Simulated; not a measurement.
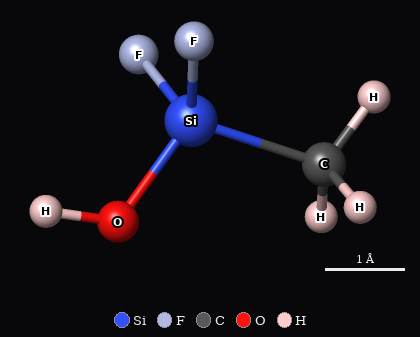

*The structure as given in the input (ball-and-stick view, seen at a tilt).*

Bond lengths as drawn: C–H 1.09 Å, C–Si 1.83 Å, F–Si 1.59 Å, H–O 0.96 Å and O–Si 1.62 Å.

## Single-point calculation of CH4F2OSi

- system: CH4F2OSi
- method: RKS B97M-V/def2-TZVPP

The geometry comes from this level: PBE0-D4/def2-TZVP.

## Input file
```yaml
crystal:
  periodic: [false, false, false]
  atoms:
    - {symbol: Si, position_ang: [-1.873882, 0.814997, 1.021101]}
    - {symbol: F, position_ang: [-2.778029, 1.674253, 2.006843]}
    - {symbol: F, position_ang: [-2.780266, 0.599239, -0.267043]}
    - {symbol: C, position_ang: [-0.328090, 1.701389, 0.600324]}
    - {symbol: O, position_ang: [-1.522266, -0.615451, 1.697170]}
    - {symbol: H, position_ang: [0.270150, 1.873443, 1.497095]}
    - {symbol: H, position_ang: [-0.552110, 2.667469, 0.143958]}
    - {symbol: H, position_ang: [0.268250, 1.117162, -0.103078]}
    - {symbol: H, position_ang: [-2.231527, -1.196746, 1.974909]}
basis:
  gaussian: {orbitals: def2-TZVPP}
hamiltonian: {xc: {name: B97M-V}}
```

Run as:
```bash
dft run in.yaml --threads 4 --pin off --events-out ev --progress --plain --max-ram 46080MiB --backend cpu
```

## Log
```
Functional definition: B97M-V
  name "B97M-V"
  cite "Mardirossian & Head-Gordon, J. Chem. Phys. 142, 074111 (2015) doi:10.1063/1.4907719"
  cite "Becke, J. Chem. Phys. 107, 8554 (1997) doi:10.1063/1.475007"
  cite "Vydrov & Van Voorhis, J. Chem. Phys. 133, 244103 (2010) doi:10.1063/1.3521275"
  # Of w^i u^j: cxij and so on, Table III.
  parameter cx00 = 1.000
  parameter cx01 = 1.308
  parameter cx02 = 1.901
  parameter cx10 = 0.416
  parameter cx11 = 3.070
  parameter css00 = 1.000
  parameter css02 = -1.855
  parameter css10 = -5.668
  parameter css32 = -20.497
  parameter css42 = -20.364
  parameter cos00 = 1.000
  parameter cos01 = 1.573
  parameter cos03 = -6.298
  parameter cos10 = 2.535
  parameter cos32 = -6.427
  parameter b = 6.0
  parameter c = 0.01
  gx(w, u) = cx00 + cx01*u + cx02*u^2 + (cx10 + cx11*u)*w
  gss(w, u) = css00 + css02*u^2 + css10*w + (css32*w^3 + css42*w^4)*u^2
  gos(w, u) = cos00 + cos01*u + cos03*u^3 + cos10*w + cos32*w^3*u^2
  exchange = spin_sum(e_x_unif_s*gx(b97_w, b97_u_x))
  correlation = spin_sum(e_c_pw_mod_same_spin*gss(b97_w, b97_u_same))
      + integral(e_c_pw_mod_opposite_spin*gos(b97_w_opposite, b97_u_opposite)) + vv10(b, c)
1167 factors; their error is unknown
mean field evaluation 1: about -16454.5582 eV, gradient 8.2e1 eV
mean field evaluation 2: about -16441.1302 eV, gradient 1.2e2 eV
mean field evaluation 4: about -16466.0948 eV, gradient 5.8e0 eV
mean field evaluation 8: about -16466.1351 eV, gradient 3.8e-1 eV
mean field evaluation 16: about -16466.1352 eV, gradient 5.9e-5 eV
mean field -16466.13522213 eV, -605.1193082661 hartree, gradient 5.9e-5 eV, S^2 0.000000; 0 other end points of the search recorded, 0 dependent functions left out
reference -16466.13527663 eV, -605.1193102686 hartree; 25, 25 occupied and 197, 197 virtual orbitals, 1167 factors
Total energy: -16466.13527663 eV, -605.1193102686 hartree
```

## Key numbers

- outcome: converged
- total energy: −16466.1353 eV
- SCF solution under orbital rotations: stable
- hardware: 4 CPU threads, shared host
- wall time: 4 s (CPU time 14 s)
- peak memory: 0.9 GiB

Hardware: 4 threads of AMD EPYC 7R13. The machine was shared with other jobs. The program was a development build.
